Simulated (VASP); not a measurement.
# How a change of volume changes BAs (F-43m), part 2 of 2

Strain engineering needs slopes: what does a change of volume do to the lattice and the band edges of BAs?

VASP 6.6.1, plane waves and PAW; the level of theory is named at each step.

So far: Set-up; Relax the crystal, LDA; Relax at fixed volume, LDA; Band edges, TB-mBJ with spin-orbit coupling; Band edges, r2SCAN with spin-orbit coupling.

## 5. Band edges, r2SCAN with spin-orbit coupling (continued)

Level of this step: r2SCAN, spin-orbit coupling; plane waves and PAW (B, As) (VASP).

From OUTCAR (step 5):

```text
  Total        0.2243510      0.2243510      0.2243510      0.0000000     -0.0000000      0.0000000
  in kB       13.2814487     13.2814487     13.2814487      0.0000000     -0.0000000      0.0000000
  external PRESSURE =      13.2814487 kB  Pullay stress =       0.0000000 kB

  FREE ENERGIE OF THE ION-ELECTRON SYSTEM (eV)
  ---------------------------------------------------
  free  energy   TOTEN  =      -170.3978229910 eV

  energy  without entropy=     -170.3978229910  energy(sigma->0) =     -170.39782299

[... 3 parts as in an earlier step ...]

[... 1 further part left out ...]
[key lines of the parts left out:]
E-fermi :   6.5731
```

Numbers from this step:

| Item | Value |
| --- | --- |
| energy(sigma→0) of the program | -170.3978 eV |
| stress, compression positive | xx, yy, zz 1.33, 1.33, 1.33 GPa |

The run ends at a pressure of 1.33 GPa.

## 6. All members

Runs beyond LDA use the data sets made with LDA; this shifts their levels slightly, and their total energies have another zero (at TB-mBJ, which has no energy functional, they mean nothing).

The other members went through these steps as far as the tables show, with the same cutoff and, step by step, the same mesh; 25 runs are not shown. The session took 3.3 core hours (wall time by ranks) on a shared machine.

| volume over the relaxed volume | volume (Å³/atom) | pressure (GPa) | energy above the unstrained row (meV/atom) | gap on the mesh, LDA (eV) |
| --- | --- | --- | --- | --- |
| 0.940 | 12.532 | 10.355 | 24.713 | 1.085 |
| 0.955 | 12.732 | 7.463 | 13.573 | 1.098 |
| 0.970 | 12.932 | 4.783 | 5.908 | 1.111 |
| 0.985 | 13.132 | 2.301 | 1.461 | 1.124 |
| 1 | 13.332 | 0.001 | 0.000 | 1.136 |
| 1.015 | 13.532 | -2.129 | 1.306 | 1.148 |
| 1.030 | 13.732 | -4.103 | 5.166 | 1.159 |
| 1.045 | 13.932 | -5.930 | 11.398 | 1.171 |
| 1.060 | 14.132 | -7.622 | 19.827 | 1.182 |

A cubic of the pressure in ln(V/V₀) through all rows has the slope −B at V₀: B = 148 GPa, and its curvature gives B′ = 4.1.

Band edges at TB-mBJ with spin-orbit coupling, counted from the valence-band top at Γ, spin-orbit pairs averaged, with one row partly withheld:

| volume over the relaxed volume | gap (eV) | conduction band at Γ (eV) | Δ or X valley along z (eV) | L valley along [111] (eV) | second valence level below the top (eV) | third valence level below the top (eV) |
| --- | --- | --- | --- | --- | --- | --- |
| 0.940 | 1.585 | 3.688 | 1.578 | 3.662 | 0.000 | 0.200 |
| 0.955 | 1.607 | 3.670 | 1.601 | 3.570 | 0.000 | 0.201 |
| 0.970 | ? | 3.654 | ? | 3.480 | 0.000 | 0.203 |
| 0.985 | 1.649 | 3.638 | 1.645 | 3.393 | 0.000 | 0.204 |
| 1 | 1.669 | 3.622 | 1.665 | 3.309 | 0.000 | 0.205 |
| 1.015 | 1.689 | 3.607 | 1.685 | 3.227 | 0.000 | 0.206 |
| 1.030 | 1.707 | 3.592 | 1.704 | 3.147 | 0.000 | 0.206 |
| 1.045 | 1.725 | 3.578 | 1.723 | 3.069 | 0.000 | 0.207 |
| 1.060 | 1.743 | 3.565 | 1.741 | 2.993 | 0.000 | 0.208 |

Band edges at r2SCAN with spin-orbit coupling, counted from the valence-band top at Γ, spin-orbit pairs averaged:

| volume over the relaxed volume | gap (eV) | conduction band at Γ (eV) | Δ or X valley along z (eV) | L valley along [111] (eV) | second valence level below the top (eV) | third valence level below the top (eV) |
| --- | --- | --- | --- | --- | --- | --- |
| 0.940 | 1.222 | 3.333 | 1.216 | 3.426 | 0.000 | 0.209 |
| 0.955 | 1.239 | 3.315 | 1.234 | 3.323 | 0.000 | 0.210 |
| 0.970 | 1.256 | 3.298 | 1.252 | 3.223 | 0.000 | 0.212 |
| 0.985 | 1.272 | 3.282 | 1.268 | 3.125 | 0.000 | 0.213 |
| 1 | 1.288 | 3.267 | 1.284 | 3.030 | 0.000 | 0.215 |
| 1.015 | 1.303 | 3.252 | 1.300 | 2.938 | 0.000 | 0.216 |
| 1.030 | 1.318 | 3.237 | 1.315 | 2.849 | 0.000 | 0.217 |
| 1.045 | 1.332 | 3.223 | 1.330 | 2.761 | 0.000 | 0.218 |
| 1.060 | 1.346 | 3.210 | 1.344 | 2.676 | 0.000 | 0.219 |

## 7. Working out the slope

The quantity to fit is the Δ or X valley above the valence top at TB-mBJ with spin-orbit coupling: 1.578, 1.601, 1.645, 1.665, 1.685, 1.704, 1.723, 1.741 eV in the rows shown.

Fitting a parabola to the 8 known rows (u: logarithm of the volume ratio) gives E = − 0.9113 u² + 1.353 u + 1.665 in eV; the residuals are 8.1e-5 eV r.m.s.

At u = -0.03046 this predicts 1.6231 eV.

## 8. The withheld row

The calculation gives 1.6230 eV, so the prediction is 0.0001 eV too high.

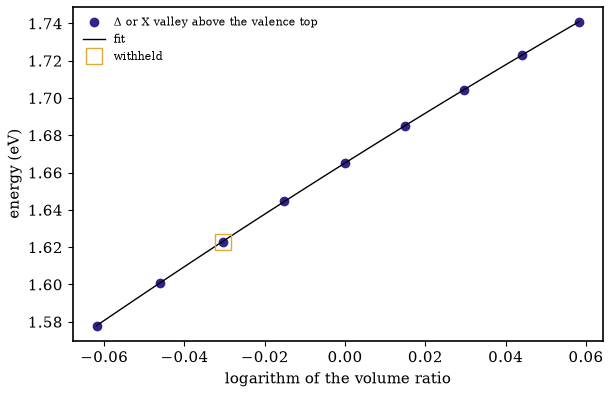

The rows, the fit and the withheld row.

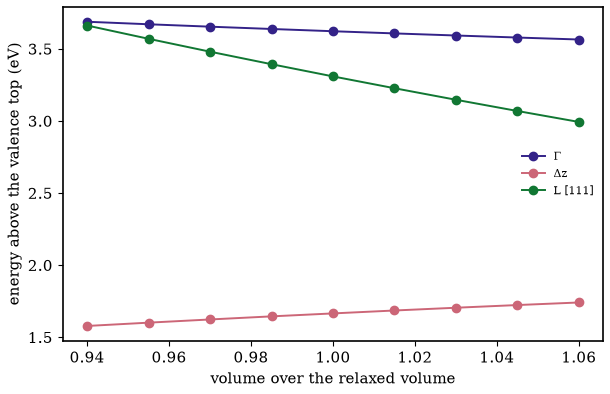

Conduction valleys at TB-mBJ with spin-orbit coupling.

## 9. What came out

| Quantity | Value |
| --- | --- |
| bulk modulus | 148 GPa |
| gap of the unstrained cell, TB-mBJ with spin-orbit coupling | 1.67 eV |
| gap of the unstrained cell, r2SCAN with spin-orbit coupling | 1.29 eV |
| dE/d ln V of the Δ or X valley above the valence top, TB-mBJ with spin-orbit coupling | 1.35 eV |
| error of the predicted row | 0.1 meV |

**Reading.** At TB-mBJ with spin-orbit coupling the lowest conduction valley is Δ or X throughout, and the gap runs between 1.59 and 1.74 eV. At r2SCAN with spin-orbit coupling the lowest conduction valley is Δ or X throughout, and the gap runs between 1.22 and 1.35 eV. Hole masses are left out throughout, since the top bands are degenerate or cross in many series; of conduction masses, those of the Γ, L and (for Si and Ge under (001) strain) Δ valleys are kept where they change by under an eighth between rows. A measured gap of unstrained BAs is 4.12 eV (arxiv:1911.04914, direct gap from square of absorption coefficient, average of two samples, 300 K); the static gaps here belong to the lattice relaxed at LDA. TB-mBJ is a potential fitted for gaps; it has no energy functional, so its total energies and forces mean nothing, and its bands tend to come out too narrow. r2SCAN opens gaps somewhat over GGA but leaves them below measured values as a rule. Δ or X levels are the lowest on their line, refined by a parabola unless they lie at X; the gap is read from all points sampled and can differ from the lowest valley by some meV, or by tens of meV where strain moves the valence top off Γ. Temperature, zero-point motion and excitons are left out.

Wall times in the study that this comes from, which may hold more runs than are used here (VASP, BAs, 2 atoms, cutoff 480 eV), on shared hosts:

| run | level | k-mesh | hardware | runs | wall time |
| --- | --- | --- | --- | --- | --- |
| cell relaxation | LDA | 11×11×11 | 12 MPI ranks of AMD EPYC 7R43 (Zen 3) | 2 | 5.2 to 10 s each |
| SCF and bands | TB-mBJ, spin-orbit | 9×9×9 | 3 MPI ranks of AMD EPYC 7R43 (Zen 3) | 9 | 2.1 to 3.1 min each |
| SCF and bands | r2SCAN, spin-orbit | 9×9×9 | 3 MPI ranks of AMD EPYC 7R43 (Zen 3) | 9 | 3.2 to 5 min each |
| relaxation of atoms | LDA | 11×11×11 | 3 MPI ranks of AMD EPYC 7R43 (Zen 3) | 8 | 7.4 to 12 s each |

[Lines on the potential files, build, host, timing and source positions are cut from VASP's logs without a mark.]

[Logs are printed without paths, hosts, clocks, repeated set-up lines and the standing remarks that a program may print on its own settings, such as how far it seeks lower states.]

[Hosts, paths, dates, database ids (printed as entryN), source tags and the programs' standing remarks are cut or masked in the printed files.]

[In band tables of VASP the shares of atoms and orbitals are scaled to a sum of 1 inside the atoms' spheres.]
